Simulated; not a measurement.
# How little is enough? Convergence of the optics of NaScSe2

Which mesh, basis and number of bands does the spectrum of NaScSe2 need?

Calculated with an electronic-structure code; DFT, PBE, plane-wave PAW, default files, scalar-relativistic, independent-particle optical response without local fields.

## (1) Starting point

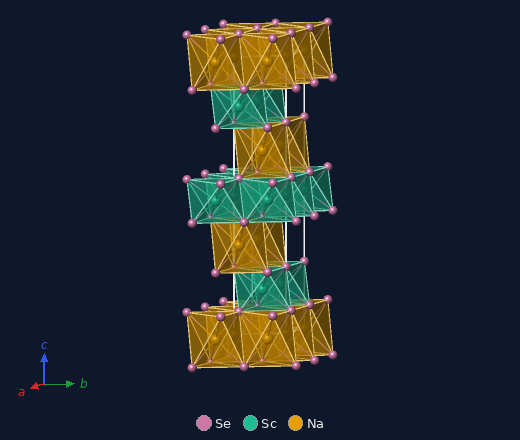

The cell as given, slightly off an axis (selenium pink, scandium teal, sodium orange). 2×1×1 cells are drawn. This picture shows the conventional cell, with its axes. Some periodic images of atoms are drawn too.

As a file:

```cif
data_structure
_symmetry_space_group_name_H-M 'P 1'
_symmetry_Int_Tables_number 1
_cell_length_a 7.2641
_cell_length_b 7.2641
_cell_length_c 7.2641
_cell_angle_alpha 31.300
_cell_angle_beta 31.300
_cell_angle_gamma 31.300
_cell_volume 91.82
loop_
_atom_site_label
_atom_site_type_symbol
_atom_site_fract_x
_atom_site_fract_y
_atom_site_fract_z
_atom_site_occupancy
Se1 Se 0.76042 0.76042 0.76042 1
Se2 Se 0.23958 0.23958 0.23958 1
Sc3 Sc 0.50000 0.50000 0.50000 1
Na4 Na 0.00000 0.00000 0.00000 1
```

## (2) Ground state and bands

The self-consistent density comes first; it also tells whether there is a gap, which decides the occupations and the need for a Drude term.

Input file input.yaml:

```yaml
crystal:
  lattice:
    - [1.9595499654, 1.1313467, 6.90267]
    - [-1.9595499654, 1.1313467, 6.90267]
    - [0.0, -2.2626934, 6.90267]
  atoms:
    - { symbol: Se, position: [0.76042, 0.76042, 0.76042] }
    - { symbol: Se, position: [0.23958, 0.23958, 0.23958] }
    - { symbol: Sc, position: [0.5, 0.5, 0.5] }
    - { symbol: Na, position: [0.0, 0.0, 0.0] }
kpoints:
  mp_grid: { grid: [7, 7, 7] }
  band_path:
    path:
      - [[0.0, 0.0, 0.0], [0.5, 0.0, 0.0], [0.5, 0.18457544, -0.18457544]]
      - [[0.81542456, 0.5, 0.18457544], [0.5, 0.5, 0.5], [0.0, 0.0, 0.0], [0.34228772, 0.0, -0.34228772]]
      - [[0.65771228, 0.34228772, 0.0], [0.5, 0.5, 0.0], [0.65771228, 0.65771228, 0.18457544], [0.5, 0.5, 0.5]]
      - [[0.5, 0.0, 0.0], [0.81542456, 0.34228772, 0.34228772]]
    npoints: 5
scf:
  occupations: { method: fermi_dirac, width: 0.05 }
  n_extra_bands: 8
hamiltonian:
  xc: pbe
  pseudopotentials: { kind: paw }
output:
  forces: true
  stress: true
  populations: true
  write_bands: true
```

Started as:

```console
$ dft run input.yaml --threads 4 --pin off --max-ram 8192MiB --backend cpu --events-out ev --progress --plain --runs-dir out
```

The log of the run:

```text
[...]
Crystal: 4 atoms, lattice volume = 91.816 Å³
Basis set: ecut = 420 eV, 1799 PW (Γ), FFT grids on a1−a3, a2−a3, a3, exchange–correlation on 54×54×100 points (8 copies of the dense FFT grid, shifted against one another)
Bands: 34, of which v1, the nominal top of the filled ones, is band 26 counted from 1 (25 counted from 0)
[...]
Space group: R-3m (ITA 166), of the structure as read, at distance tolerance 4.5e-5 Å
k-points: 44 of 343
[...]
preconditioner: auto → Resta (q_TF=auto, 2.482 Å⁻¹)  ε∞=4.2  [insulator: Δε(μ)=1.292 eV  Ē_g=8.706 eV  σ=0.050 eV  W_gap=1.00  n_scr=28 (ndim 8)  ℏωp=15.5 eV  f_vac=0.050  D(μ)=0.00/eV (n_scr^D=0)  ε∞_Penn≈4.2]
[...]
SCF 1 converged in 6 iterations: F = -14566.740031 eV  dr2 = 5.10e-8
[...]
SCF converged after 6 iterations
Free energy (F): -14566.740031 eV
[...]
Fermi energy:    7.878827 eV
[...]
```

It took 2.3 s on 4 threads of Arm Neoverse V2, shared host; peak memory 0.46 GiB.

There is a gap, 1.27 eV on the path, so no carriers' term is needed. The cell is left with a pressure of 1.0 GPa and forces up to 0.06 eV/Å, as it stands unrelaxed at this level.

## (3) Spectrum

The spectrum is a sum over vertical transitions between filled and empty bands at the fixed density, so many empty bands are needed.

input.yaml, the sections that differ from step 2:

```yaml
kpoints:
  mp_grid: { grid: [7, 7, 7] }
scf:
  occupations: { method: fixed }
output:
  optics:
    e_range: [0, 15]
    de: 0.05
    sigma: 0.15
    nscf_kmesh: { grid: [10, 10, 10] }
    bands: { spectra_wanted_up_to: 15 }
# crystal, hamiltonian: as in step 2
```

The log of the run:

```text
[...]
Crystal: 4 atoms, lattice volume = 91.816 Å³
Basis set: ecut = 420 eV, 1799 PW (Γ), FFT grids on a1−a3, a2−a3, a3
Bands: 32, of which v1, the nominal top of the filled ones, is band 26 counted from 1 (25 counted from 0)
[...]
k-points: 44 of 343
[...]
SCF 1 converged in 10 iterations: F = -14566.740042 eV  dr2 = 1.03e-12
[...]
SCF converged after 10 iterations
Free energy (F): -14566.740042 eV
[...]
Fermi energy:    7.241880 eV
[...]
(head of the table of spectra)
# eps_inf(xx yy zz) = 8.591550 8.591550 6.893557
# eps_inf_bands = all
# eps_inf_summed_bands(xx yy zz) = 8.548556 8.548556 6.851175
# eps_inf_completed(xx yy zz) = 8.591550 8.591550 6.893557
# k_sum = mesh_cells
# eps2_relative_error = 0.0014
# eps_inf_relative_error = 0.0037
# f_sum_n_eff(xx yy zz) = 21.780488 21.780488 21.819496 of n_electrons = 52.000000
# f_sum_n_eff_momentum_only(xx yy zz) = 19.026039 19.026039 19.053007
# n_bands = 59
# n_bands_set_by = photon_energy
# valid_up_to_ev = 22.727555
# evaluated_top_ev = 78.550000
# all_electron_strengths = true
# band_completion = completed
# lanczos_steps = 7
# wanted_up_to_ev = 15.000000
# change_inside_cells = 0.0002 (estimated)
```

Run time: 45 s. Hardware: 4 threads; peak memory 2.1 GiB.

The Im ε has structure finer than the step of the table below, so its rows give means over 1 eV, whole bins alone (the curve runs from 0 to 15 eV). Peaks (eV: height): E ∥ x or y 2.6: 15.5, 4.2: 10.8, 7.2: 5.66; E ∥ z 2.8: 6.25, 4.3: 11.4, 7.2: 9.04.

Im ε against photon energy; means over each step:

```
photon energy (eV)  E ∥ x or y  E ∥ z
                 1           0      0
                 2        4.13  0.463
                 3        8.19   5.03
                 4        9.06   7.87
                 5        7.84   7.21
                 6        4.13   6.14
                 7        4.48   7.36
                 8        4.36   3.59
                 9        4.02   2.89
                10        2.90   2.95
                11        2.26   2.54
                12        1.41   1.66
                13       0.873  0.847
                14       0.698  0.744
```

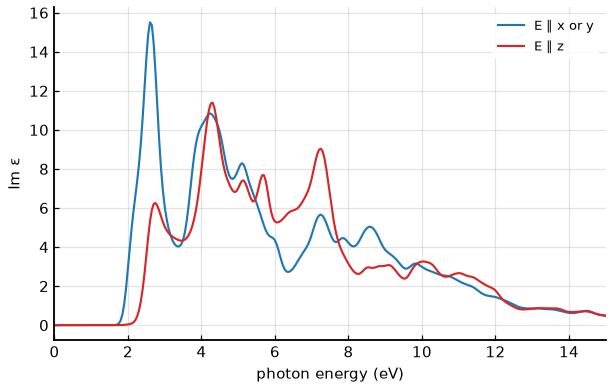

Im ε, plotted against photon energy.

## (4) K-mesh of the sum at mesh points

A plain sum over mesh points converges slowly, because sharp features of the joint density of states are sampled at few places.

Changes to input.yaml since step 3:

```diff
@@ -22,3 +22,4 @@
     sigma: 0.15
-    nscf_kmesh: { grid: [10, 10, 10] }
+    nscf_kmesh: { grid: [4, 4, 4] }
+    kdotp_interpolation: "off"
     bands: { spectra_wanted_up_to: 15 }
```

The other runs of the series differ from it in this setting alone.

```
k-mesh of the sum at mesh points  electronic dielectric constant ε∞, mean over x, y and z (by symmetry where fewer were run)  against the last (%)  curve against the last (%)   time  memory (GiB)
                           4×4×4                                                                                       9.419                +17.36                        39.9  4.6 s          0.43
                           5×5×5                                                                                       8.829                +10.01                        26.8  5.4 s          0.45
                           7×7×7                                                                                       8.273                 +3.08                        16.5  8.6 s          0.61
                        10×10×10                                                                                       8.064                 +0.48                         7.2   18 s           1.1
                        13×13×13                                                                                       8.031                 +0.07                         5.0   32 s           1.8
                        18×18×18                                                                                       8.026                 +0.00                         0.0   77 s             4
```

The curve's departure is the area between Im ε of a run and of the last, over the area under the last, as far as both reach. Times are for 4 threads of Arm Neoverse V2, shared host.

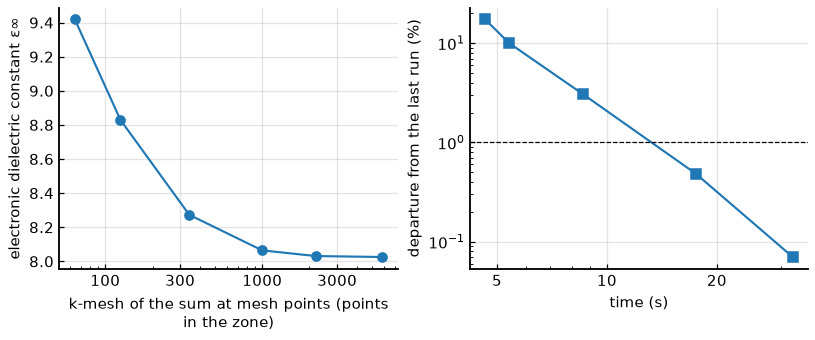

The result against the k-mesh of the sum at mesh points, and its departure from the last run against time; the dashed line marks 1 %.

The Im ε, E ∥ x or y has structure finer than the step of the table below, so its rows give means over 1 eV, whole bins alone (the curve runs from 0 to 15 eV). Peaks (eV: height): 4×4×4 2.0: 14.1, 2.5: 38.2, 4.3: 13.6, 7.2: 9.97, 7.8: 6.72; 10×10×10 2.6: 14.9, 3.0: 8.40, 4.2: 10.9, 7.2: 5.89; 18×18×18 2.6: 15.4, 4.2: 10.9, 7.3: 5.68.

The runs together, line E ∥ x or y. Im ε, E ∥ x or y against photon energy; means over each step:

```
photon energy (eV)  4×4×4  10×10×10  18×18×18
                 1      0         0         0
                 2   9.96      4.56      4.14
                 3   9.34      7.97      8.17
                 4   9.46      8.93      9.06
                 5   6.58      7.93      7.83
                 6   5.15      4.11      4.14
                 7   5.21      4.46      4.49
                 8   4.85      4.44      4.36
                 9   2.59      3.97      4.00
                10   2.74      2.91      2.90
                11   2.34      2.21      2.26
                12   2.16      1.42      1.42
                13  0.848     0.887     0.873
                14  0.537     0.687     0.697
```

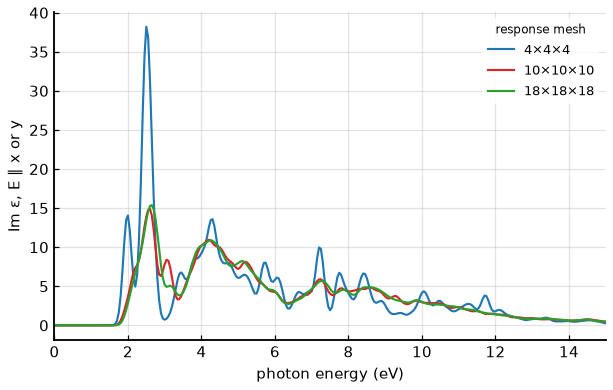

Im ε, E ∥ x or y, plotted against photon energy.

From 10×10×10 on, the result stays within 1 % of the last run, at 23 % of its time. The whole curve is within 5 % from 13×13×13 on.

## (5) K-mesh with k·p interpolation

Interpolation inside the mesh's cells should converge on much coarser meshes.

Changes to input.yaml since step 4:

```diff
@@ -23,3 +23,2 @@
     nscf_kmesh: { grid: [4, 4, 4] }
-    kdotp_interpolation: "off"
     bands: { spectra_wanted_up_to: 15 }
```

The other runs of the series differ from it in this setting alone.

```
k-mesh with k·p interpolation  electronic dielectric constant ε∞, mean over x, y and z (by symmetry where fewer were run)  against the last (%)  main peak (eV)  curve against the last (%)     time  memory (GiB)
                        4×4×4                                                                                       8.026                 +0.00            2.61                         0.2     12 s          0.78
                        6×6×6                                                                                       8.025                 -0.01            2.62                         0.0     29 s           1.1
                        8×8×8                                                                                       8.025                 -0.01            2.62                         0.0     56 s           1.5
                     10×10×10                                                                                       8.026                 +0.00            2.62                         0.1     45 s           2.1
                     14×14×14                                                                                       8.025                 +0.00            2.62                         0.0  1.7 min           4.1
```

Times are for 4 threads of Arm Neoverse V2, shared host.

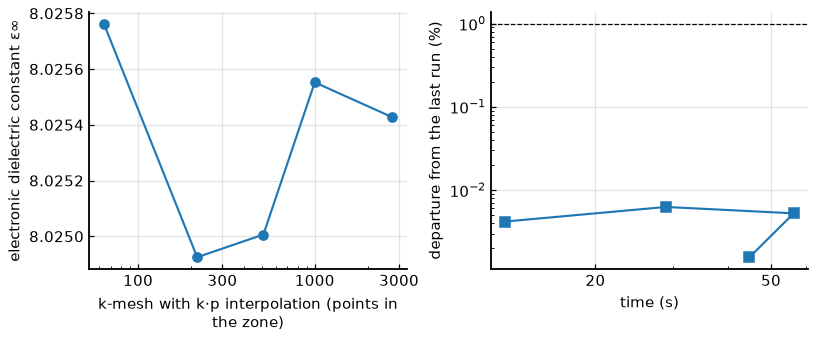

The result against the k-mesh with k·p interpolation, and its departure from the last run against time; the dashed line marks 1 %.

The Im ε, E ∥ x or y has structure finer than the step of the table below, so its rows give means over 1 eV, whole bins alone (the curve runs from 0 to 15 eV). Peaks (eV: height): 4×4×4 2.6: 15.5, 4.2: 10.8, 7.2: 5.65; 8×8×8 2.6: 15.5, 4.2: 10.8, 7.2: 5.66; 14×14×14 2.6: 15.5, 4.2: 10.8, 7.2: 5.66.

The runs together, line E ∥ x or y. The Im ε, E ∥ x or y by photon energy; means over each step:

```
photon energy (eV)  4×4×4  8×8×8  14×14×14
                 1      0      0         0
                 2   4.13   4.14      4.13
                 3   8.18   8.18      8.18
                 4   9.07   9.07      9.07
                 5   7.84   7.84      7.84
                 6   4.14   4.13      4.13
                 7   4.48   4.48      4.48
                 8   4.36   4.36      4.36
                 9   4.02   4.02      4.02
                10   2.89   2.89      2.89
                11   2.25   2.26      2.26
                12   1.41   1.41      1.41
                13  0.873  0.873     0.873
                14  0.698  0.698     0.698
```

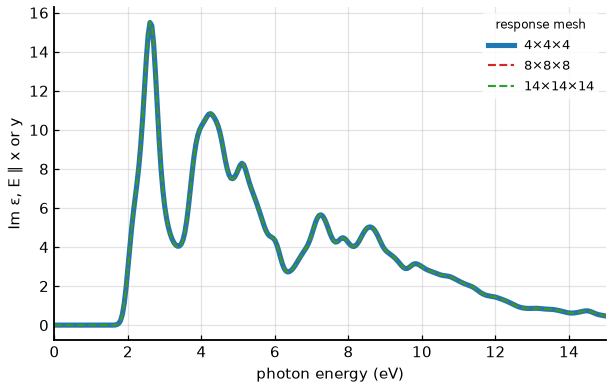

Im ε, E ∥ x or y, plotted against photon energy.

Even the cheapest run, 4×4×4, lies within 1 % of the last. The whole curve is within 5 % from 4×4×4 on.

## (6) Number of bands

Each empty band adds transitions at higher energy and a little to the static response.

Changes to input.yaml since step 5:

```diff
@@ -22,3 +22,3 @@
     sigma: 0.15
-    nscf_kmesh: { grid: [4, 4, 4] }
-    bands: { spectra_wanted_up_to: 15 }
+    nscf_kmesh: { grid: [10, 10, 10] }
+    bands: { spectra_wanted_up_to: 6 }
```

The other runs of the series differ from it in this setting alone.

```
number of bands  ε∞ from the summed bands alone  against the last (%)  main peak (eV)  time  memory (GiB)
       39 bands                           7.813                 -2.43            2.62  36 s           1.6
       47 bands                           7.954                 -0.68            2.62  39 s           1.9
       59 bands                           7.983                 -0.32            2.62  45 s           2.1
       83 bands                           7.997                 -0.13            2.62  54 s           2.5
      125 bands                           8.008                 +0.00            2.62  76 s             3
```

Times are for 4 threads of Arm Neoverse V2, shared host.

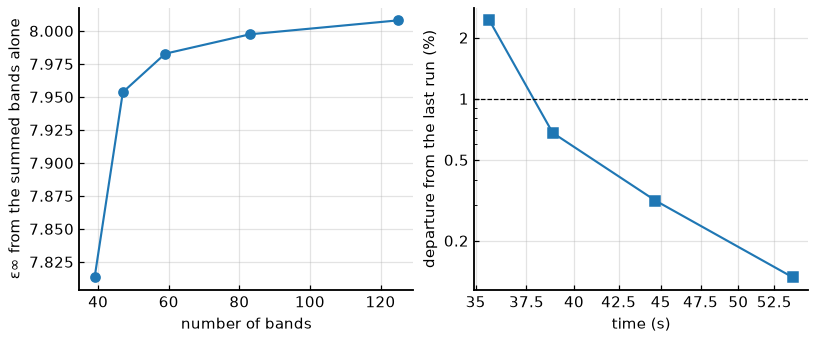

The result against the number of bands, and its departure from the last run against time; the dashed line marks 1 %.

The runs together, line E ∥ x or y. Im ε, E ∥ x or y against photon energy; read off at these points:

```
photon energy (eV)  39 bands  59 bands  125 bands
             1.500    2.7e-5    2.8e-5     2.8e-5
             1.750    0.0825    0.0829     0.0833
             2.000      2.91      2.92       2.92
             2.250      7.36      7.36       7.36
             2.500      13.6      13.6       13.6
             2.600      15.5      15.5       15.5
             2.750      12.9      12.9       12.9
             3.000      6.09      6.08       6.08
             3.250      4.21      4.21       4.21
             3.500      4.36      4.36       4.36
             3.750      7.88      7.89       7.89
             4.000      10.2      10.2       10.2
             4.250      10.8      10.8       10.8
             4.500      9.89      9.89       9.89
             4.750      7.69      7.69       7.69
             5.000      7.97      7.97       7.97
             5.250      7.63      7.63       7.63
             5.500      6.25      6.25       6.25
             5.750      4.86      4.86       4.86
             6.000      4.34      4.34       4.34
```

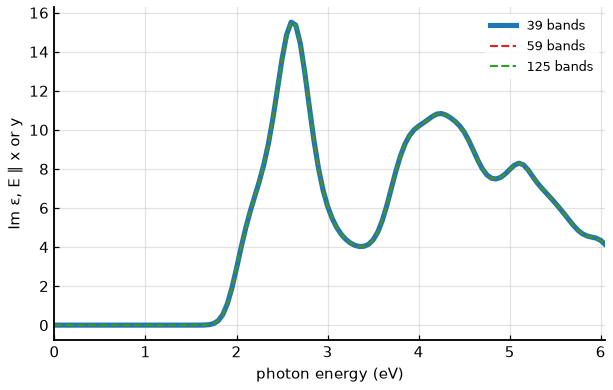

Im ε, E ∥ x or y, plotted against photon energy.

From 47 bands on, the result stays within 1 % of the last run, at 51 % of its time. With the program's estimate for the higher bands added, the runs give 8.026 to 8.027, so the estimate removes most of this error.

## (7) Basis size

The basis has to describe filled and empty states alike.

Changes to input.yaml since step 6:

```diff
@@ -17,2 +17,4 @@
   pseudopotentials: { kind: paw }
+basis:
+  ecutwfc: 230.0
 output:
@@ -23,2 +25,2 @@
     nscf_kmesh: { grid: [10, 10, 10] }
-    bands: { spectra_wanted_up_to: 6 }
+    bands: { spectra_wanted_up_to: 15 }
```

The other runs of the series differ from it in this setting alone.

```
basis size  electronic dielectric constant ε∞, mean over x, y and z (by symmetry where fewer were run)  against the last (%)  main peak (eV)  curve against the last (%)  time  memory (GiB)
    230 eV                                                                                       7.986                 -0.50            2.63                         2.4  29 s             2
    290 eV                                                                                        8.03                 +0.05            2.62                         0.3  33 s             2
    360 eV                                                                                       8.025                 -0.01            2.62                         0.0  39 s             2
    420 eV                                                                                       8.026                 -0.00            2.62                         0.0  45 s           2.1
    520 eV                                                                                       8.026                 -0.00            2.62                         0.0  58 s           2.2
    670 eV                                                                                       8.026                 +0.00            2.62                         0.0  78 s           2.5
```

Times are for 4 threads of Arm Neoverse V2, shared host.

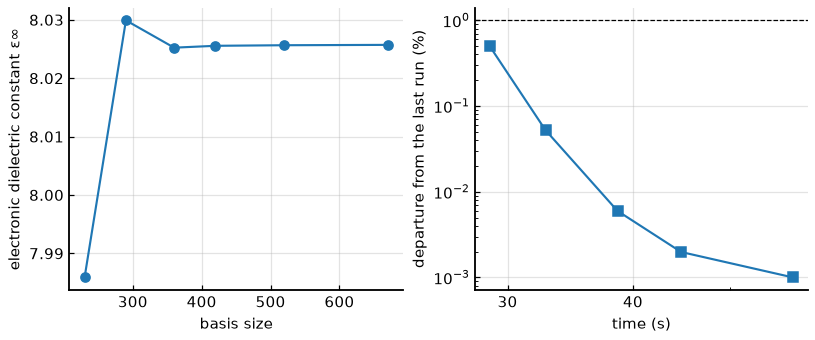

The result against the basis size, and its departure from the last run against time; the dashed line marks 1 %.

Even the cheapest run, 230 eV, lies within 1 % of the last. The whole curve is within 5 % from 230 eV on.

## (8) K-mesh of the static perturbation run

This series holds local fields and the functional's kernel, unlike the sums above. Perturbation theory needs no empty bands, but the field response converges with the mesh more slowly than the energy.

input.yaml, the sections that differ from step 7:

```yaml
kpoints:
  mp_grid: { grid: [4, 4, 4] }
dielectric:
  field_mesh: kpoints
# crystal, scf, hamiltonian: as in step 7
# basis: removed
# output: removed
```

The other runs of the series differ from it in this setting alone.

```
k-mesh of the static perturbation run  electronic dielectric constant ε∞, mean over x, y and z (by symmetry where fewer were run)  against the last (%)     time  memory (GiB)
                                4×4×4                                                                                       6.564                 -7.74     16 s          0.71
                                5×5×5                                                                                       6.807                 -4.33     25 s          0.84
                                7×7×7                                                                                       7.035                 -1.11     65 s           1.4
                                9×9×9                                                                                       7.115                 +0.00  2.1 min           2.3
```

Times are for 4 threads of Arm Neoverse V2, shared host.

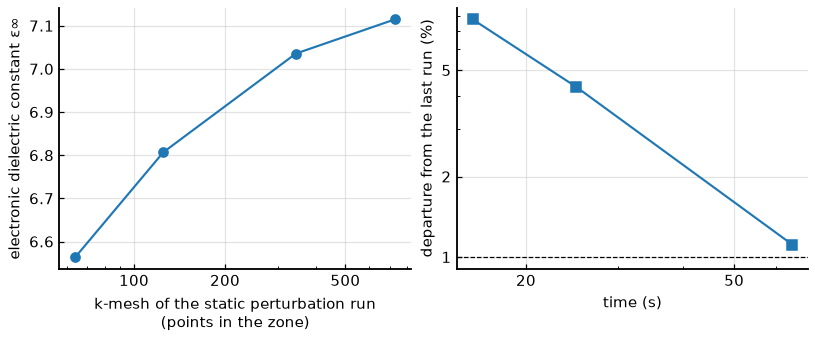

The result against the k-mesh of the static perturbation run, and its departure from the last run against time; the dashed line marks 1 %.

The last two runs still differ by 1.1 %, so the k-mesh of the static perturbation run isn't converged to 1 % within this series.

## (9) What came out

- k-mesh of the sum at mesh points: 10×10×10 (8.064, 18 s)
- k-mesh with k·p interpolation: 4×4×4 (8.026, 12 s)
- number of bands: 47 bands (7.954, 39 s)
- basis size: 230 eV (7.986, 29 s)
- k-mesh of the static perturbation run: not converged (7.115, 2.1 min)

**Reading.** Settings that hold the static response within 1 %: k-mesh of the sum at mesh points: 10×10×10; number of bands (summed bands alone): 47 bands; basis size: 230 eV; k-mesh with k·p interpolation: 4×4×4. Not converged here: k-mesh of the static perturbation run. The static response is most sensitive to the k-mesh of the sum at mesh points, where the cheapest run is off by 17.4 %. For the whole curve within 5 %: k-mesh of the sum at mesh points: 13×13×13; k-mesh with k·p interpolation: 4×4×4; basis size: 230 eV. Converging each setting alone doesn't prove that they hold together. Convergence concerns the numerics only. In the base spectrum excitons and phonon-assisted transitions are missing, and so are local fields; PBE gaps are as a rule too small, which pulls the onset down and ε∞ up. In the base run ε includes the program's bounded estimate of what the bands above those summed add.

[Logs are printed without paths, hosts, clocks, repeated set-up lines and the standing remarks that a program may print on its own settings, such as how far it seeks lower states.]

[Hosts, paths, dates, database ids (printed as entryN), source tags and the programs' standing remarks are cut or masked in the printed files.]
